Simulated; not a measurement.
**SiAs+ (singlet): the correlation ladder at distance Si1–As2 = 5.218 Å, cc-pVDZ**

Aim: climb from Hartree-Fock through coupled cluster and multireference methods for SiAs+ (singlet) at one geometry and basis, and see what each rung misses.

The runs use an electronic-structure code, Gaussian basis; cc-pVDZ, core rule «outside noble gas», up to 19 orbitals frozen.

The runs, in order: UHF; CCSD(T) on RHF; CCSD(T) on UHF; BCCD(T) on RHF; CISD; CCSDT(Q) on RHF; CCSDT(Q) on UHF; CCSDTQ on RHF; CASSCF and MRCISD+Q, 2 electrons in 2 orbitals; CASSCF and NEVPT2, 2 electrons in 2 orbitals; CASSCF and MRCISD+Q, 8 electrons in 8 orbitals; CASSCF and NEVPT2, 8 electrons in 8 orbitals.

26 further runs of the same task are left out: 3 for a known fault of the program, 19 that didn't finish, 4 set aside as unsound or not needed.

### Step 1. What is computed

The geometry derives from a PBE0/def2-TZVP stationary point (not a proven minimum). One bond is set to the value named and the two fragments are kept rigid. No spin-orbit coupling is included. The filled d shell of As may be among the frozen orbitals whatever the setting's name suggests; the logs give the count.

2 atoms, charge 1, spin multiplicity 1.

Atoms are counted from 1 here; the program's logs count them from 0.

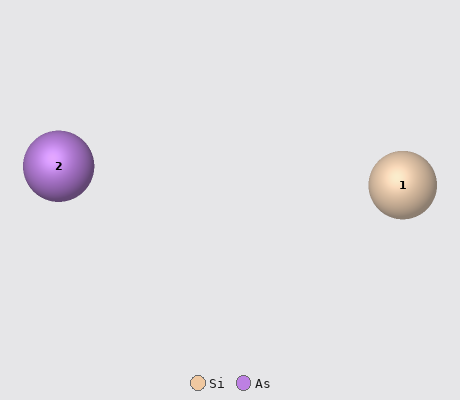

The structure; silicon light orange, arsenic purple; atoms are numbered from 1 in the order of the file.

In the tables R marks a restricted determinant and U an unrestricted one; 'pair' is the active space of 2 electrons in 2 orbitals; 'valence' is the active space of 8 electrons in 8 orbitals; energies count from the table's Hartree-Fock row.

### Step 2. UHF

The input, in.yaml:

```yaml
crystal:
  periodic: [false, false, false]
  atoms:
    - {symbol: Si, position_ang: [0.000000, 0.000000, 0.000000]}
    - {symbol: As, position_ang: [0.000000, 0.000000, 5.218000]}
basis:
  gaussian: {orbitals: cc-pVDZ}
total_charge: 1
magnetization: {spin_polarized: true, initial_magnetization: 0}
hamiltonian: {xc: hf}
output: {orbitals: {seedname: orbitals}}
```

On the command line:

```sh
> dft run in.yaml --threads 1 --pin off --events-out ev --progress --plain --max-ram 2393MiB
```

Standard output:

```text
Functional definition: HF
  name "HF"
  cite "Fock, Z. Phys. 61, 126 (1930) doi:10.1007/BF01340294"
  parent pbe
  exchange = exact_x
  correlation = 0
514 factors; integrals over basis functions are off by at most 2.9e-4 eV
mean field evaluation 1: about -68632.8232 eV, gradient 1.5e1 eV
mean field evaluation 2: about -68632.8237 eV, gradient 1.5e1 eV
mean field evaluation 4: about -68599.7701 eV, gradient 2.8e1 eV
mean field evaluation 8: about -68635.5257 eV, gradient 1.2e1 eV
mean field evaluation 16: about -68641.9971 eV, gradient 4.0e-2 eV
mean field evaluation 32: about -68646.2957 eV, gradient 1.9e-2 eV
mean field evaluation 64: about -68646.2943 eV, gradient 5.4e-2 eV
mean field evaluation 96: about -68645.1578 eV, gradient 1.1e1 eV
mean field evaluation 128: about -68646.2814 eV, gradient 3.3e-2 eV
mean field evaluation 160: about -68646.2800 eV, gradient 2.3e-1 eV
mean field evaluation 192: about -68646.2821 eV, gradient 4.2e-3 eV
mean field evaluation 224: about -68646.2645 eV, gradient 1.1e-2 eV
mean field evaluation 256: about -68646.2916 eV, gradient 2.2e-1 eV
mean field evaluation 288: about -68645.4562 eV, gradient 6.6e-1 eV
mean field evaluation 320: about -68645.0207 eV, gradient 7.7e-1 eV
mean field evaluation 352: about -68634.9525 eV, gradient 1.3e1 eV
mean field evaluation 384: about -68646.2941 eV, gradient 2.2e-2 eV
mean field -68646.29594307 eV, -2522.7048457773 hartree, gradient 2.9e-6 eV, S^2 2.039739; 7 other end points of the search recorded, 0 dependent functions left out
reference -68646.29594307 eV, -2522.7048457773 hartree; 23, 23 occupied and 22, 22 virtual orbitals, 514 factors
Total energy: -68646.29594307 eV, -2522.7048457773 hartree
```

Wall time 4.5 s (1 thread of Arm Neoverse V2, shared host).

From the report: ⟨S²⟩ of the determinant 2.040 (pure singlet: 0.00). The determinant is far from a pure spin state, so its energy mixes those of several spin states (harmless only where they are near-degenerate, as at dissociation).

The unrestricted solution breaks the spin symmetry, so the restricted determinant is unstable here.

### Step 3. CCSD(T) on RHF

Changes to in.yaml since step 2:

```diff
@@ -8,4 +8,3 @@
 total_charge: 1
-magnetization: {spin_polarized: true, initial_magnetization: 0}
-hamiltonian: {xc: hf}
-output: {orbitals: {seedname: orbitals}}
+magnetization: {spin_polarized: false}
+correlation: {method: ccsd_t, electrons: outside_noble_gas}
```

Same command.

Standard output (excerpt; [...] marks lines left out):

```text
Functional definition: HF
  name "HF"
  cite "Fock, Z. Phys. 61, 126 (1930) doi:10.1007/BF01340294"
  parent pbe
[...]
514 factors; integrals over basis functions are off by at most 2.9e-4 eV
[...]
mean field -68642.45882468 eV, -2522.5638342771 hartree, gradient 1.4e-6 eV, S^2 0.000000; 30 other end points of the search recorded, 0 dependent functions left out; unrestricted orbitals would lower it
[...]
determinant -68642.45882468 eV, -2522.5638342771 hartree, with singles and doubles -68647.48651208 eV, -2522.7485983814 hartree
determinant -68641.99715934 eV, -2522.5468683890 hartree, with singles and doubles -68647.27521913 eV, -2522.7408335088 hartree
determinant -68641.90325839 eV, -2522.5434175929 hartree, with singles and doubles -68647.18272353 eV, -2522.7374343580 hartree
determinant -68641.87707477 eV, -2522.5424553626 hartree, with singles and doubles -68647.01076309 eV, -2522.7311149285 hartree
[...]
determinant -68640.20078438 eV, -2522.4808528269 hartree, with singles and doubles -68646.89266587 eV, -2522.7267749357 hartree
determinant -68640.20078438 eV, -2522.4808528269 hartree, with singles and doubles -68648.03861518 eV, -2522.7688877962 hartree
unrestricted determinant -68646.29594305 eV, -2522.7048457766 hartree, S^2 2.0397
19 core orbitals not correlated: weight in the atoms' cores, before any rotation towards them, 1.000 or more for the frozen orbitals, at most 0.000 for the correlated occupied ones
reference -68641.90325839 eV, -2522.5434175929 hartree; 4, 4 occupied and 22, 22 virtual orbitals, 514 factors
second order -4.24229718 eV of doubles, -0.00000000 eV of singles
cycle   1  -4.07328579 eV  change    -1.1e0 eV  update   1.9e-1
[...]
cycle  44  -6.31671422 eV  change   -5.2e-6 eV  update   3.1e-6
perturbative correction -3.12850654 eV, -0.1149704948 hartree
WARN: the results are in doubt because among natural orbitals full CI differs from the method by +1.589 eV
Total energy: -68651.34847915 eV, -2522.8905230536 hartree
In doubt: among natural orbitals full CI differs from the method by +1.589 eV
```

Wall time 16 s (1 thread of Arm Neoverse V2, shared host).

From the report: correlation -9.4452 eV; T1 0.297; largest double amplitude 1.23. Mind the lines of doubt at the end of the log.

### Step 4. CCSD(T) on UHF

Changes to in.yaml since step 3:

```diff
@@ -8,3 +8,3 @@
 total_charge: 1
-magnetization: {spin_polarized: false}
+magnetization: {spin_polarized: true, initial_magnetization: 0}
 correlation: {method: ccsd_t, electrons: outside_noble_gas}
```

Launched as before.

Standard output (excerpt; [...] marks lines left out):

```text
Functional definition: HF
  name "HF"
  cite "Fock, Z. Phys. 61, 126 (1930) doi:10.1007/BF01340294"
  parent pbe
[...]
514 factors; integrals over basis functions are off by at most 2.9e-4 eV
[...]
mean field -68646.29594307 eV, -2522.7048457773 hartree, gradient 6.7e-10 eV, S^2 2.039739; 20 other end points of the search recorded, 0 dependent functions left out
determinant -68646.29594307 eV, -2522.7048457773 hartree, with singles and doubles -68649.69961091 eV, -2522.8299282631 hartree
determinant -68646.28242688 eV, -2522.7043490665 hartree, with singles and doubles -68649.74545783 eV, -2522.8316131064 hartree
determinant -68646.28207316 eV, -2522.7043360674 hartree, with singles and doubles -68649.76063667 eV, -2522.8321709187 hartree
determinant -68646.27133520 eV, -2522.7039414548 hartree, with singles and doubles -68649.74973520 eV, -2522.8317702970 hartree
[...]
determinant -68645.43362382 eV, -2522.6731561292 hartree, with singles and doubles -68648.87085985 eV, -2522.7994722236 hartree
determinant -68645.25462754 eV, -2522.6665781374 hartree, with singles and doubles -68648.62448400 eV, -2522.7904180781 hartree
19 core orbitals not correlated: weight in the atoms' cores, before any rotation towards them, 1.000 or more for the frozen orbitals, at most 0.000 for the correlated occupied ones
reference -68646.29594307 eV, -2522.7048457773 hartree; 4, 4 occupied and 22, 22 virtual orbitals, 514 factors
second order -2.21937391 eV of doubles, -0.00000000 eV of singles
cycle   1  -3.50387245 eV  change   -1.6e-6 eV  update   5.8e-6
[...]
cycle   4  -3.50388897 eV  change   -2.9e-6 eV  update   2.5e-6
perturbative correction -0.30237127 eV, -0.0111119392 hartree
WARN: the results are in doubt because among natural orbitals the method converges to other amplitudes
Total energy: -68650.10220331 eV, -2522.8447232610 hartree
In doubt: among natural orbitals the method converges to other amplitudes
```

Wall time 22 s (1 thread of Arm Neoverse V2, shared host).

From the report: ⟨S²⟩ of the determinant 2.040 (pure singlet: 0.00); correlation -3.8063 eV; T1 0.015; largest double amplitude 0.35. The determinant is far from a pure spin state, so its energy mixes those of several spin states (harmless only where they are near-degenerate, as at dissociation). The program marks this result as in doubt; its last lines say why.

### Step 5. BCCD(T) on RHF

Changes to in.yaml since step 4:

```diff
@@ -8,3 +8,3 @@
 total_charge: 1
-magnetization: {spin_polarized: true, initial_magnetization: 0}
-correlation: {method: ccsd_t, electrons: outside_noble_gas}
+magnetization: {spin_polarized: false}
+correlation: {method: bccd_t, electrons: outside_noble_gas}
```

Launched as before.

Standard output (excerpt; [...] marks lines left out):

```text
Functional definition: HF
  name "HF"
  cite "Fock, Z. Phys. 61, 126 (1930) doi:10.1007/BF01340294"
  parent pbe
[...]
514 factors; integrals over basis functions are off by at most 2.9e-4 eV
[...]
mean field -68642.45882468 eV, -2522.5638342771 hartree, gradient 1.4e-6 eV, S^2 0.000000; 30 other end points of the search recorded, 0 dependent functions left out; unrestricted orbitals would lower it
[...]
determinant -68642.45882468 eV, -2522.5638342771 hartree, with singles and doubles -68647.48651208 eV, -2522.7485983814 hartree
determinant -68641.99715934 eV, -2522.5468683890 hartree, with singles and doubles -68647.27521913 eV, -2522.7408335088 hartree
determinant -68641.90325839 eV, -2522.5434175929 hartree, with singles and doubles -68647.18272353 eV, -2522.7374343580 hartree
determinant -68641.87707477 eV, -2522.5424553626 hartree, with singles and doubles -68647.01076309 eV, -2522.7311149285 hartree
[...]
determinant -68640.20078438 eV, -2522.4808528269 hartree, with singles and doubles -68646.89266587 eV, -2522.7267749357 hartree
determinant -68640.20078438 eV, -2522.4808528269 hartree, with singles and doubles -68648.03861518 eV, -2522.7688877962 hartree
unrestricted determinant -68646.29594305 eV, -2522.7048457766 hartree, S^2 2.0397
19 core orbitals not correlated: weight in the atoms' cores, before any rotation towards them, 1.000 or more for the frozen orbitals, at most 0.000 for the correlated occupied ones
reference -68641.90325839 eV, -2522.5434175929 hartree; 4, 4 occupied and 22, 22 virtual orbitals, 514 factors
second order -4.24229718 eV of doubles, -0.00000000 eV of singles
cycle   1  4.75213325 eV  change     1.1e1 eV  update    1.6e0
[...]
cycle  43  -6.21796449 eV  change    5.7e-6 eV  update   1.7e-6
perturbative correction -1.17890880 eV, -0.0433240992 hartree
WARN: the results are in doubt because among natural orbitals full CI differs from the method by +0.910 eV
Total energy: -68649.30013168 eV, -2522.8152476722 hartree
In doubt: among natural orbitals full CI differs from the method by +0.910 eV
```

It took 16 s on 1 thread of Arm Neoverse V2, shared host.

From the report: correlation -7.3969 eV; largest double amplitude 0.81. The program marks this result as in doubt; its last lines say why.

### Step 6. CISD

Changes to in.yaml since step 5:

```diff
@@ -8,3 +8,2 @@
 total_charge: 1
-magnetization: {spin_polarized: false}
-correlation: {method: bccd_t, electrons: outside_noble_gas}
+correlation: {active_space: {ras: {orbitals: [4, 0, 22], electrons: 8, max_holes: 2, max_particles: 2}, fixed_orbitals: true}}
```

The command is unchanged.

Standard output (excerpt; [...] marks lines left out):

```text
Functional definition: HF
  name "HF"
  cite "Fock, Z. Phys. 61, 126 (1930) doi:10.1007/BF01340294"
  parent pbe
[...]
514 factors; integrals over basis functions are off by at most 2.9e-4 eV
[...]
mean field -68642.45882468 eV, -2522.5638342771 hartree, gradient 1.4e-6 eV, S^2 0.000000; 26 other end points of the search recorded, 0 dependent functions left out
reference -68642.45882468 eV, -2522.5638342771 hartree; 23, 23 occupied and 22, 22 virtual orbitals, 514 factors
state -68647.00105833 eV, -2522.7307582852 hartree
Total energy: -68647.00105833 eV, -2522.7307582852 hartree
```

It took 3.5 s on 1 thread of Arm Neoverse V2, shared host.

From the report: 2,923 determinants.

### Step 7. CCSDT(Q) on RHF

Changes to in.yaml since step 6:

```diff
@@ -8,2 +8,3 @@
 total_charge: 1
-correlation: {active_space: {ras: {orbitals: [4, 0, 22], electrons: 8, max_holes: 2, max_particles: 2}, fixed_orbitals: true}}
+magnetization: {spin_polarized: false}
+correlation: {method: ccsdt_q, electrons: outside_noble_gas}
```

Same command.

Standard output (excerpt; [...] marks lines left out):

```text
Functional definition: HF
  name "HF"
  cite "Fock, Z. Phys. 61, 126 (1930) doi:10.1007/BF01340294"
  parent pbe
[...]
807 factors; integrals over basis functions are off by at most 1.1e-7 eV
[...]
mean field -68642.45881660 eV, -2522.5638339802 hartree, gradient 5.0e-7 eV, S^2 0.000000; 31 other end points of the search recorded, 0 dependent functions left out; unrestricted orbitals would lower it
[...]
determinant -68642.45881660 eV, -2522.5638339802 hartree, with singles and doubles -68647.48652131 eV, -2522.7485987207 hartree
determinant -68641.99718414 eV, -2522.5468693003 hartree, with singles and doubles -68647.27525529 eV, -2522.7408348374 hartree
determinant -68641.90328127 eV, -2522.5434184336 hartree, with singles and doubles -68647.18275377 eV, -2522.7374354692 hartree
determinant -68641.87707803 eV, -2522.5424554823 hartree, with singles and doubles -68647.01077045 eV, -2522.7311151989 hartree
[...]
determinant -68640.20073136 eV, -2522.4808508784 hartree, with singles and doubles -68646.89265073 eV, -2522.7267743793 hartree
determinant -68640.20073136 eV, -2522.4808508784 hartree, with singles and doubles -68648.03864402 eV, -2522.7688888558 hartree
unrestricted determinant -68646.29595917 eV, -2522.7048463691 hartree, S^2 2.0397
19 core orbitals not correlated: weight in the atoms' cores, before any rotation towards them, 1.000 or more for the frozen orbitals, at most 0.000 for the correlated occupied ones
reference -68641.90328127 eV, -2522.5434184336 hartree; 4, 4 occupied and 22, 22 virtual orbitals, 807 factors
second order -4.24231035 eV of doubles, -0.00000000 eV of singles
cycle   1  -4.07330166 eV  change    -1.1e0 eV  update   1.9e-1
[...]
cycle  93  -7.08459507 eV  change   -9.7e-8 eV  update   2.9e-7
perturbative correction -2.91103509 eV, -0.1069785665 hartree
WARN: the results are in doubt because among natural orbitals full CI differs from the method by +2.778 eV
Total energy: -68651.89891144 eV, -2522.9107510670 hartree
In doubt: among natural orbitals full CI differs from the method by +2.778 eV
```

It took 23 s on 1 thread of Arm Neoverse V2, shared host.

From the report: correlation -9.9956 eV; T1 0.387; largest double amplitude 1.54. Mind the lines of doubt at the end of the log.

### Step 8. CCSDT(Q) on UHF

Changes to in.yaml since step 7:

```diff
@@ -8,3 +8,3 @@
 total_charge: 1
-magnetization: {spin_polarized: false}
+magnetization: {spin_polarized: true, initial_magnetization: 0}
 correlation: {method: ccsdt_q, electrons: outside_noble_gas}
```

Same command.

Standard output (excerpt; [...] marks lines left out):

```text
Functional definition: HF
  name "HF"
  cite "Fock, Z. Phys. 61, 126 (1930) doi:10.1007/BF01340294"
  parent pbe
[...]
807 factors; integrals over basis functions are off by at most 1.1e-7 eV
[...]
mean field -68646.29595988 eV, -2522.7048463951 hartree, gradient 6.0e-10 eV, S^2 2.039739; 23 other end points of the search recorded, 0 dependent functions left out
determinant -68646.29595988 eV, -2522.7048463951 hartree, with singles and doubles -68649.69963513 eV, -2522.8299291535 hartree
determinant -68646.28243669 eV, -2522.7043494271 hartree, with singles and doubles -68649.74547970 eV, -2522.8316139101 hartree
determinant -68646.28208378 eV, -2522.7043364578 hartree, with singles and doubles -68649.76066490 eV, -2522.8321719559 hartree
determinant -68646.27135358 eV, -2522.7039421301 hartree, with singles and doubles -68649.74976026 eV, -2522.8317712178 hartree
[...]
determinant -68645.25463685 eV, -2522.6665784795 hartree, with singles and doubles -68648.62450095 eV, -2522.7904187008 hartree
determinant -68641.99718414 eV, -2522.5468693003 hartree, with singles and doubles -68648.23119418 eV, -2522.7759649437 hartree
19 core orbitals not correlated: weight in the atoms' cores, before any rotation towards them, 1.000 or more for the frozen orbitals, at most 0.000 for the correlated occupied ones
reference -68646.29595988 eV, -2522.7048463951 hartree; 4, 4 occupied and 22, 22 virtual orbitals, 807 factors
second order -2.21938668 eV of doubles, -0.00000000 eV of singles
cycle   1  -2.86434843 eV  change   -6.4e-1 eV  update   8.4e-2
[...]
cycle  33  -4.16564243 eV  change    3.0e-8 eV  update   7.2e-7
perturbative correction -0.14149663 eV, -0.0051999053 hartree
WARN: the results are in doubt because among natural orbitals full CI differs from the method by +1.814 eV
Total energy: -68650.60309895 eV, -2522.8631308363 hartree
In doubt: among natural orbitals full CI differs from the method by +1.814 eV
```

Run time: 56 s. Hardware: 1 thread of Arm Neoverse V2, shared host.

From the report: ⟨S²⟩ of the determinant 2.040 (pure singlet: 0.00); correlation -4.3071 eV; T1 0.010; largest double amplitude 0.85. The determinant is far from a pure spin state, so its energy mixes those of several spin states (harmless only where they are near-degenerate, as at dissociation). The program marks this result as in doubt; its last lines say why.

### Step 9. CCSDTQ on RHF

Changes to in.yaml since step 8:

```diff
@@ -8,3 +8,3 @@
 total_charge: 1
-magnetization: {spin_polarized: true, initial_magnetization: 0}
-correlation: {method: ccsdt_q, electrons: outside_noble_gas}
+magnetization: {spin_polarized: false}
+correlation: {method: ccsdtq, electrons: outside_noble_gas}
```

The command is unchanged.

Standard output (excerpt; [...] marks lines left out):

```text
Functional definition: HF
  name "HF"
  cite "Fock, Z. Phys. 61, 126 (1930) doi:10.1007/BF01340294"
  parent pbe
[...]
807 factors; integrals over basis functions are off by at most 1.1e-7 eV
[...]
mean field -68642.45881660 eV, -2522.5638339802 hartree, gradient 5.0e-7 eV, S^2 0.000000; 31 other end points of the search recorded, 0 dependent functions left out; unrestricted orbitals would lower it
[...]
determinant -68642.45881660 eV, -2522.5638339802 hartree, with singles and doubles -68647.48652131 eV, -2522.7485987207 hartree
determinant -68641.99718414 eV, -2522.5468693003 hartree, with singles and doubles -68647.27525529 eV, -2522.7408348374 hartree
determinant -68641.90328127 eV, -2522.5434184336 hartree, with singles and doubles -68647.18275377 eV, -2522.7374354692 hartree
determinant -68641.87707803 eV, -2522.5424554823 hartree, with singles and doubles -68647.01077045 eV, -2522.7311151989 hartree
[...]
determinant -68641.87707803 eV, -2522.5424554823 hartree, with singles and doubles -68647.89900349 eV, -2522.7637571611 hartree
determinant -68640.20073136 eV, -2522.4808508784 hartree, with singles and doubles -68646.89265073 eV, -2522.7267743793 hartree
determinant -68640.20073136 eV, -2522.4808508784 hartree, with singles and doubles -68648.03864402 eV, -2522.7688888558 hartree
unrestricted determinant -68646.29595917 eV, -2522.7048463691 hartree, S^2 2.0397
19 core orbitals not correlated: weight in the atoms' cores, before any rotation towards them, 1.000 or more for the frozen orbitals, at most 0.000 for the correlated occupied ones
reference -68641.90328127 eV, -2522.5434184336 hartree; 4, 4 occupied and 22, 22 virtual orbitals, 807 factors
second order -4.24231035 eV of doubles, -0.00000000 eV of singles
cycle   1  -4.07330166 eV  change    -1.1e0 eV  update   1.9e-1
[...]
cycle 206  -7.14827706 eV  change   -2.2e-8 eV  update   2.0e-7
WARN: these amplitudes may be one of several solutions (largest doubles amplitude 1.63, level shift 6.17 eV)
Total energy: -68649.05155833 eV, -2522.8061127704 hartree
```

Run time: 4.4 min. Hardware: 1 thread of Arm Neoverse V2, shared host; peak memory 0.34 GiB.

From the report: correlation -7.1483 eV; T1 0.348; largest double amplitude 1.63. The report flags that the cluster equations may have other roots.

[end of part 1 of 2]
